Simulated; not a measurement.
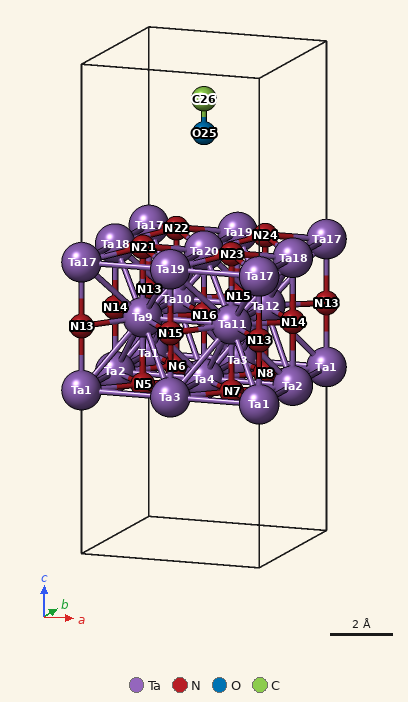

Figure 1. The input geometry of the first run (ball-and-stick view of the cell of the calculation, with the vacuum cut short, seen slightly off an axis; atoms are numbered from 1 in the order of the input).

**Ta$_{12}$CN$_{12}$O: one change and its effect**

System: Ta$_{12}$CN$_{12}$O (slab, 26 atoms in the cell).
Method of the first run: DFT PBE+D3(BJ), scalar-relativistic, plane waves, PAW, PAW set soft_1, no spin polarisation.

The structure derives from an entry of the Crystallography Open Database. Text and figures count atoms from 1; the logs count them from 0 in places.

## Input, the first run
```yaml
crystal:
  lattice:
    - [6.2001725115, 0.0, 0.0]
    - [0.0, 6.2001725115, 0.0]
    - [0.0, 0.0, 23.6408372278]
  atoms:
    - { symbol: Ta, position: [0.0, 0.0, 0.1691987454] }
    - { symbol: Ta, position: [0.0, 0.5, 0.1691987454] }
    - { symbol: Ta, position: [0.5, 0.0, 0.1691987454] }
    - { symbol: Ta, position: [0.5, 0.5, 0.1691987454] }
    - { symbol: "N", position: [0.25, 0.25, 0.1691987454] }
    - { symbol: "N", position: [0.25, 0.75, 0.1691987454] }
    - { symbol: "N", position: [0.75, 0.25, 0.1691987454] }
    - { symbol: "N", position: [0.75, 0.75, 0.1691987454] }
    - { symbol: Ta, position: [0.25, 0.25, 0.263914847] }
    - { symbol: Ta, position: [0.25, 0.75, 0.263914847] }
    - { symbol: Ta, position: [0.75, 0.25, 0.263914847] }
    - { symbol: Ta, position: [0.75, 0.75, 0.263914847] }
    - { symbol: "N", position: [0.0, 0.0, 0.2596240253] }
    - { symbol: "N", position: [0.0, 0.5, 0.2596240253] }
    - { symbol: "N", position: [0.5, 0.0, 0.2596240253] }
    - { symbol: "N", position: [0.5, 0.5, 0.2596240253] }
    - { symbol: Ta, position: [0.0, 0.0, 0.3497991444] }
    - { symbol: Ta, position: [0.0, 0.5, 0.3497991444] }
    - { symbol: Ta, position: [0.5, 0.0, 0.3497991444] }
    - { symbol: Ta, position: [0.5, 0.5, 0.3497991444] }
    - { symbol: "N", position: [0.25, 0.25, 0.3633897203] }
    - { symbol: "N", position: [0.25, 0.75, 0.3633897203] }
    - { symbol: "N", position: [0.75, 0.25, 0.3633897203] }
    - { symbol: "N", position: [0.75, 0.75, 0.3633897203] }
    - { symbol: O, position: [0.5, 0.5, 0.5156685912] }
    - { symbol: C, position: [0.5, 0.5, 0.5643132305] }
basis:
  ecutwfc: 420
kpoints:
  mp_grid: { grid: [5, 5, 1] }
hamiltonian:
  xc: pbe
  pseudopotentials: { kind: paw, paw: { folder: soft_1 } }
  dispersion: d3bj
scf:
  occupations: { method: gaussian, width: 0.1 }
output:
  forces: true
  eigenvalues: true
efield:
  axis: 3
  dipole_correction: true
  ramp_width: 0.04
```

Command:
```bash
dft run input.yaml --threads 4 --pin off --max-ram 12288MiB --backend cpu --events-out ev --progress --plain --runs-dir out
```

Hardware: 4 threads of Arm Neoverse V2, 24 GiB of memory available, shared host.

## Output, shortened to warnings, some set-up lines, iterations and results (the first run)
```
Basis set: ecut = 420 eV, 17827 PW (Γ), exchange–correlation on 90×90×320 points (8 copies of the dense FFT grid, shifted against one another)
Symmetry: 8 space group operations
k-points: 6 of 25
[...]
SCF iter   1: F=—  HF=-124672.295375 eV  |F-HF|=—  |Δ(HF+E_count)|=         —  Δρ=9.01e-2  dr2=1.27e2  ethr=3.10e-3  p=0.000 e·Å  D=6.92e-7 V/Å  ΔV_dip=-0.00 eV  …
SCF iter   2: F=—  HF=-124658.114934 eV  |F-HF|=—  |Δ(HF+E_count)|=    1.42e1  Δρ=8.41e-2  dr2=6.79e1  ethr=3.10e-3  p=0.206 e·Å  D=4.11e-2 V/Å  ΔV_dip=-0.97 eV  …
SCF iter   3: F=—  HF=-124646.805959 eV  |F-HF|=—  |Δ(HF+E_count)|=    1.13e1  Δρ=3.08e-2  dr2=1.07e1  ethr=3.10e-3  p=-0.167 e·Å  D=-3.32e-2 V/Å  ΔV_dip=0.78 eV  …
SCF iter   4: F=—  HF=-124645.081510 eV  |F-HF|=—  |Δ(HF+E_count)|=    1.72e0  Δρ=1.48e-2  dr2=2.75e0  ethr=3.10e-3  p=0.098 e·Å  D=1.94e-2 V/Å  ΔV_dip=-0.46 eV  …
SCF iter   5: F=—  HF=-124644.676958 eV  |F-HF|=—  |Δ(HF+E_count)|=   4.05e-1  Δρ=2.33e-3  dr2=1.24e-1  ethr=1.21e-3  p=0.034 e·Å  D=6.76e-3 V/Å  ΔV_dip=-0.16 eV  …
SCF iter   6: F=—  HF=-124644.683761 eV  |F-HF|=—  |Δ(HF+E_count)|=   6.80e-3  Δρ=9.84e-4  dr2=1.49e-2  ethr=5.47e-5  p=0.062 e·Å  D=1.24e-2 V/Å  ΔV_dip=-0.29 eV  …
SCF iter   7: F=—  HF=-124644.685700 eV  |F-HF|=—  |Δ(HF+E_count)|=   1.94e-3  Δρ=2.72e-4  dr2=2.70e-3  ethr=6.61e-6  p=0.069 e·Å  D=1.38e-2 V/Å  ΔV_dip=-0.33 eV  …
SCF iter   8: F=—  HF=-124644.685985 eV  |F-HF|=—  |Δ(HF+E_count)|=   2.85e-4  Δρ=8.55e-5  dr2=2.26e-4  ethr=1.19e-6  p=0.076 e·Å  D=1.51e-2 V/Å  ΔV_dip=-0.36 eV  …
SCF iter   9: F=—  HF=-124644.686017 eV  |F-HF|=—  |Δ(HF+E_count)|=   3.20e-5  Δρ=2.86e-5  dr2=1.94e-5  ethr=9.99e-8  p=0.080 e·Å  D=1.60e-2 V/Å  ΔV_dip=-0.38 eV  …
SCF iter  10: F=—  HF=-124644.686020 eV  |F-HF|=—  |Δ(HF+E_count)|=   3.28e-6  Δρ=1.00e-5  dr2=4.02e-6  ethr=8.57e-9  p=0.082 e·Å  D=1.63e-2 V/Å  ΔV_dip=-0.39 eV  …
SCF iter  11: F=—  HF=-124644.686021 eV  |F-HF|=—  |Δ(HF+E_count)|=   6.26e-7  Δρ=4.49e-6  dr2=9.83e-7  ethr=1.78e-9  p=0.082 e·Å  D=1.64e-2 V/Å  ΔV_dip=-0.39 eV  …
SCF iter  12: F=—  HF=-124644.686021 eV  |F-HF|=—  |Δ(HF+E_count)|=   1.51e-7  Δρ=1.25e-6  dr2=1.23e-7  ethr=4.35e-10  p=0.082 e·Å  D=1.64e-2 V/Å  ΔV_dip=-0.39 eV  …
SCF iter  13: F=-124644.686021 eV  HF=-124644.686021 eV  |F-HF|=7.63e-9  |Δ(HF+E_count)|=   1.95e-8  Δρ=9.97e-7  dr2=1.49e-8  ethr=4.42e-11  p=0.082 e·Å  D=1.64e-2 V/Å  …
SCF 1 converged in 13 iterations: F = -124644.686021 eV  dr2 = 1.49e-8
SCF converged after 13 iterations
Free energy (F): -124644.686021 eV
Harris-Foulkes:  -124644.686021 eV  (|F-HF|=7.63e-9)
Internal energy: -124644.584359 eV  (E = F + TS)
E sigma→0 (E₀):  -124644.635190 eV
Entropy (-TS):   -0.101662 eV (-3.910 meV/atom)
Fermi energy:    3.743970 eV
Dipole field:    D = 0.016382 V/Å  (p = 0.082275 e·Å, saw-weighted, corrected)
Work function:   Φ+ = 3.4388 eV   Φ− = 3.8260 eV
Levels:          The Fermi level and band energies are counted from a zero that moves with the ramp; work functions are not
--- Per-component energies (eV) ---
  E_band       = -4390.693384
  E_kinetic    = 6492.997520
  E_local      = -234427.059729  (includes V_loc(G=0)·N_el)
  E_nonlocal   = 366.059480
  E_hartree    = 114268.870270
  E_xc         = -4676.070158
  E_vxc        = -3843.107713  (∫ρ·V_xc dr)
  E_paw        = -101451.506718  (= ΣΔE_a)
  E_vpaw       = -1525.492305  (= ΣTr[D̂ρ^β])
  E_aug_tail   = 0.011866  (compensation charges beyond the density's cutoff)
  E_efield     = 0.000674  (sawtooth field / dipole correction)
  E_vefield    = 8.126365  (∫n·V_field dr)
  E_ewald      = 94789.584020
  E_disp       = -7.471582  (pairwise vdW)
  E_smearing   = -0.101662  (= −TS)
  E_closure    = 0.000000  (closes the sum)
  Σ components = -124644.686021   (vs F -124644.686021, Δ=0.00e0)
--- Forces (eV/Å), atoms counted from 1 ---
  atom   1  Ta     0.00000000     0.00000000     0.71372501
  atom   2  Ta     0.00000000     0.00000000     0.72598218
  atom   3  Ta     0.00000000     0.00000000     0.72598218
  atom   4  Ta     0.00000000     0.00000000     0.73121997
  atom   5  N      0.00050712     0.00050712    -0.90825348
  atom   6  N      0.00050712    -0.00050712    -0.90825348
  atom   7  N     -0.00050712     0.00050712    -0.90825348
  atom   8  N     -0.00050712    -0.00050712    -0.90825348
  atom   9  Ta    -0.00440182    -0.00440182    -0.00564263
  atom  10  Ta    -0.00440182     0.00440182    -0.00564263
  atom  11  Ta     0.00440182    -0.00440182    -0.00564263
  atom  12  Ta     0.00440182     0.00440182    -0.00564263
  atom  13  N      0.00000000     0.00000000    -0.08794967
  atom  14  N     -0.00000000     0.00000000    -0.08440487
  atom  15  N      0.00000000     0.00000000    -0.08440487
  atom  16  N     -0.00000000     0.00000000    -0.07720516
  atom  17  Ta     0.00000000     0.00000000     0.33155247
  atom  18  Ta     0.00000000     0.00000000     0.31935324
  atom  19  Ta     0.00000000     0.00000000     0.31935324
  atom  20  Ta    -0.00000000     0.00000000     0.29231471
  atom  21  N     -0.00181167    -0.00181167    -0.02874861
  atom  22  N     -0.00181167     0.00181167    -0.02874861
  atom  23  N      0.00181167    -0.00181167    -0.02874861
[...]
```

The second run used a changed input.

## The two runs side by side

```tsv
quantity	the first run	the second run
outcome	converged	converged
free energy per atom (eV)	−4794.0264	−4794.0276
energy per atom, smearing taken to zero (eV)	−4794.0244	−4794.0256
gap on the mesh (eV)	0.00	0.00
work function (eV)	3.44	–
largest force (eV/Å)	1.552	1.553
SCF iterations	13	13
irreducible k-points	6	6
plane waves at Γ	17827	19685
wall time (shared host)	31 s	34 s
```

What was changed in the input?

The change (lines with − go, lines with + come):
```diff
-  ecutwfc: 420
+  ecutwfc: "33.1 Ry"
```

The free energy of the second run is 1.2 meV per atom lower, which measures how much it depends on this numerical setting. More plane waves can only lower the energy of a fixed Hamiltonian, so the higher cutoff gives the lower value. The number of SCF iterations is the same. The plane waves at Γ go from 17827 to 19685.

## Output, shortened to warnings, some set-up lines, iterations and results (the second run)
```
Basis set: ecut = 450.3484423711014 eV, 19685 PW (Γ), exchange–correlation on 90×90×360 points (8 copies of the dense FFT grid, shifted against one another)
Symmetry: 8 space group operations
k-points: 6 of 25
[...]
SCF iter   1: F=—  HF=-124672.336597 eV  |F-HF|=—  |Δ(HF+E_count)|=         —  Δρ=9.01e-2  dr2=1.27e2  ethr=3.10e-3  p=0.000 e·Å  D=1.02e-6 V/Å  ΔV_dip=-0.00 eV  …
SCF iter   2: F=—  HF=-124658.162074 eV  |F-HF|=—  |Δ(HF+E_count)|=    1.42e1  Δρ=8.39e-2  dr2=6.78e1  ethr=3.10e-3  p=0.208 e·Å  D=4.14e-2 V/Å  ΔV_dip=-0.98 eV  …
SCF iter   3: F=—  HF=-124646.934337 eV  |F-HF|=—  |Δ(HF+E_count)|=    1.12e1  Δρ=3.16e-2  dr2=1.11e1  ethr=3.10e-3  p=-0.160 e·Å  D=-3.19e-2 V/Å  ΔV_dip=0.75 eV  …
SCF iter   4: F=—  HF=-124645.106573 eV  |F-HF|=—  |Δ(HF+E_count)|=    1.83e0  Δρ=1.45e-2  dr2=2.71e0  ethr=3.10e-3  p=0.099 e·Å  D=1.97e-2 V/Å  ΔV_dip=-0.47 eV  …
SCF iter   5: F=—  HF=-124644.710187 eV  |F-HF|=—  |Δ(HF+E_count)|=   3.96e-1  Δρ=2.19e-3  dr2=1.14e-1  ethr=1.20e-3  p=0.037 e·Å  D=7.35e-3 V/Å  ΔV_dip=-0.17 eV  …
SCF iter   6: F=—  HF=-124644.715438 eV  |F-HF|=—  |Δ(HF+E_count)|=   5.25e-3  Δρ=1.01e-3  dr2=1.59e-2  ethr=5.05e-5  p=0.063 e·Å  D=1.25e-2 V/Å  ΔV_dip=-0.29 eV  …
SCF iter   7: F=—  HF=-124644.717109 eV  |F-HF|=—  |Δ(HF+E_count)|=   1.67e-3  Δρ=2.55e-4  dr2=2.17e-3  ethr=7.03e-6  p=0.069 e·Å  D=1.38e-2 V/Å  ΔV_dip=-0.33 eV  …
SCF iter   8: F=—  HF=-124644.717476 eV  |F-HF|=—  |Δ(HF+E_count)|=   3.67e-4  Δρ=8.02e-5  dr2=1.93e-4  ethr=9.60e-7  p=0.076 e·Å  D=1.51e-2 V/Å  ΔV_dip=-0.36 eV  …
SCF iter   9: F=—  HF=-124644.717504 eV  |F-HF|=—  |Δ(HF+E_count)|=   2.86e-5  Δρ=2.63e-5  dr2=1.32e-5  ethr=8.53e-8  p=0.080 e·Å  D=1.60e-2 V/Å  ΔV_dip=-0.38 eV  …
SCF iter  10: F=—  HF=-124644.717694 eV  |F-HF|=—  |Δ(HF+E_count)|=   1.90e-4  Δρ=9.24e-6  dr2=3.72e-6  ethr=5.85e-9  p=0.082 e·Å  D=1.63e-2 V/Å  ΔV_dip=-0.39 eV  …
SCF iter  11: F=—  HF=-124644.717695 eV  |F-HF|=—  |Δ(HF+E_count)|=   4.55e-7  Δρ=4.17e-6  dr2=9.64e-7  ethr=1.65e-9  p=0.082 e·Å  D=1.64e-2 V/Å  ΔV_dip=-0.39 eV  …
SCF iter  12: F=—  HF=-124644.717695 eV  |F-HF|=—  |Δ(HF+E_count)|=   2.73e-8  Δρ=1.68e-6  dr2=1.96e-7  ethr=4.26e-10  p=0.082 e·Å  D=1.64e-2 V/Å  ΔV_dip=-0.39 eV  …
SCF iter  13: F=-124644.717695 eV  HF=-124644.717695 eV  |F-HF|=1.13e-8  |Δ(HF+E_count)|=  7.28e-11  Δρ=1.45e-6  dr2=2.12e-8  ethr=4.42e-11  p=0.082 e·Å  D=1.64e-2 V/Å  …
SCF 1 converged in 13 iterations: F = -124644.717695 eV  dr2 = 2.12e-8
SCF converged after 13 iterations
Free energy (F): -124644.717695 eV
Harris-Foulkes:  -124644.717695 eV  (|F-HF|=1.13e-8)
Internal energy: -124644.616030 eV  (E = F + TS)
E sigma→0 (E₀):  -124644.666862 eV
Entropy (-TS):   -0.101665 eV (-3.910 meV/atom)
Fermi energy:    3.744007 eV
Dipole field:    D = 0.016375 V/Å  (p = 0.082242 e·Å, saw-weighted, corrected)
Work function:   Φ+ = 3.4388 eV   Φ− = 3.8258 eV
Levels:          The Fermi level and band energies are counted from a zero that moves with the ramp; work functions are not
--- Per-component energies (eV) ---
  E_band       = -4390.709520
  E_kinetic    = 6492.449877
  E_local      = -234427.023404  (includes V_loc(G=0)·N_el)
  E_nonlocal   = 366.532549
  E_hartree    = 114268.858712
  E_xc         = -4675.935011
  E_vxc        = -3842.936364  (∫ρ·V_xc dr)
  E_paw        = -101451.618992  (= ΣΔE_a)
  E_vpaw       = -1525.600488  (= ΣTr[D̂ρ^β])
  E_aug_tail   = 0.007129  (compensation charges beyond the density's cutoff)
  E_efield     = 0.000673  (sawtooth field / dipole correction)
  E_vefield    = 8.123141  (∫n·V_field dr)
  E_ewald      = 94789.584020
  E_disp       = -7.471582  (pairwise vdW)
  E_smearing   = -0.101665  (= −TS)
  E_closure    = 0.000000  (closes the sum)
  Σ components = -124644.717695   (vs F -124644.717695, Δ=0.00e0)
--- Forces (eV/Å), atoms counted from 1 ---
  atom   1  Ta    -0.00000000     0.00000000     0.71393511
  atom   2  Ta     0.00000000     0.00000000     0.72619041
  atom   3  Ta    -0.00000000     0.00000000     0.72619041
  atom   4  Ta    -0.00000000     0.00000000     0.73142509
  atom   5  N      0.00050698     0.00050698    -0.90816864
  atom   6  N      0.00050698    -0.00050698    -0.90816864
  atom   7  N     -0.00050698     0.00050698    -0.90816864
  atom   8  N     -0.00050698    -0.00050698    -0.90816864
  atom   9  Ta    -0.00440105    -0.00440105    -0.00589311
  atom  10  Ta    -0.00440105     0.00440105    -0.00589311
  atom  11  Ta     0.00440105    -0.00440105    -0.00589311
  atom  12  Ta     0.00440105     0.00440105    -0.00589311
  atom  13  N      0.00000000     0.00000000    -0.08760365
  atom  14  N      0.00000000     0.00000000    -0.08405493
  atom  15  N      0.00000000     0.00000000    -0.08405493
  atom  16  N      0.00000000     0.00000000    -0.07685492
  atom  17  Ta     0.00000000     0.00000000     0.33164161
  atom  18  Ta     0.00000000     0.00000000     0.31945304
  atom  19  Ta    -0.00000000     0.00000000     0.31945304
  atom  20  Ta     0.00000000     0.00000000     0.29240277
  atom  21  N     -0.00181345    -0.00181345    -0.02923378
  atom  22  N     -0.00181345     0.00181345    -0.02923378
  atom  23  N      0.00181345    -0.00181345    -0.02923378
[...]
```

For both runs: Spin–orbit coupling is left out, which matters for Ta.
